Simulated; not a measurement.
## WC (Qusongite, P-6m2): free strain along b against strain, fitted and tested on a withheld row

System: WC (Qusongite, P-6m2), 1 C and 1 W in the cell. From the study “WC (Qusongite, P-6m2): modes against uniaxial strain along c”.

Method: DFT PBEsol, scalar-relativistic, plane waves, PAW; PAW set soft_1. Settings shared by all rows: cutoff 420 eV. Spin-orbit coupling is left out, which can matter for the heavy elements here. The PAW files were made for PBE; the program adapts parts of them to the functional of the run, but their partial waves stay those of PBE, an approximation that was not tested in this session. Only the zone centre was solved, so an instability at another wavevector cannot show here.

Stress is positive in compression; energies are extrapolated to zero smearing, and E0 is that at rest; the edges not held and the atoms are relaxed in each cell; all runs use 18×18×16 k points and Methfessel-Paxton smearing of 0.2 eV.

Results; the value marked ? is withheld:

| strain (%) | free strain along b (%) |
| --- | --- |
| -4 | 0.846 |
| -3 | 0.625 |
| -2 | 0.408 |
| -1 | 0.197 |
| 0 | 0.000 |
| 1 | ? |
| 2 | -0.361 |
| 3 | -0.529 |
| 4 | -0.691 |

**Question.** Fit the rows given and predict the free strain along b at strain = 1 %.

**Law.** A free edge answers a strain in proportion at first, so a cubic holds the ratio and its change. In symbols, y = c0 + c1 x + c2 x² + c3 x³, both in %, with free strain along b in %.

**Fit.** Least squares on 8 rows gives c0 = 0.0025162, c1 = -0.19209, c2 = 0.0047927 and c3 = -5.7860e-6.

| strain (%) | computed | fit | computed − fit |
| --- | --- | --- | --- |
| -4 | 0.846 | 0.8479 | -0.0019 |
| -3 | 0.625 | 0.6221 | 0.0029 |
| -2 | 0.408 | 0.4059 | 0.0021 |
| -1 | 0.197 | 0.1994 | -0.0024 |
| 0 | 0.000 | 0.0025 | -0.0025 |
| 2 | -0.361 | -0.3625 | 0.0015 |
| 3 | -0.529 | -0.5308 | 0.0018 |
| 4 | -0.691 | -0.6895 | -0.0015 |

At zero strain the ratio is −c1 = 0.192, the Poisson ratio for this pair of directions.

**Prediction.** At strain = 1 % the law predicts -0.1848 %. The computed value is -0.185 %, within one unit of its last digit of the prediction. The row lies between fitted rows, so this is an interpolation. The miss is of the size of the rounding of the printed values.

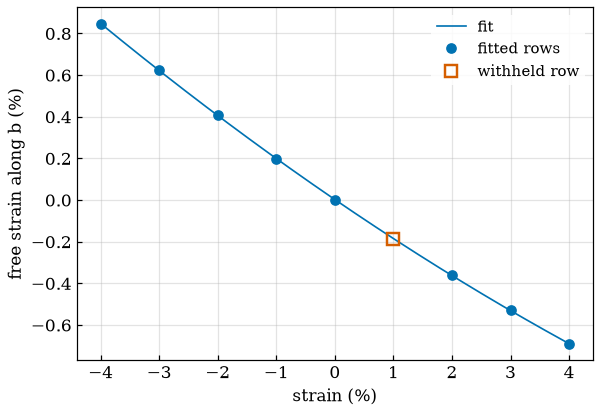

The rows, the fitted law and the withheld row.

Wall times in the study that this comes from, which may hold more runs than are used here (PBEsol, WC, 2 atoms, cutoff 420 eV), all on 4 threads of Intel Xeon at 2.50GHz (Skylake/Cascade Lake), shared host:

| run | k-mesh | runs | wall time |
| --- | --- | --- | --- |
| cell relaxation | 18×18×14 | 1 | 38 s |
| cell relaxation | 18×18×16 | 9 | 27 to 97 s each |
| DFPT phonons | 18×18×16 | 9 | 55 to 72 s each |

[Hosts, paths, dates, database ids (printed as entryN), source tags and the programs' standing remarks are cut or masked in the printed files.]
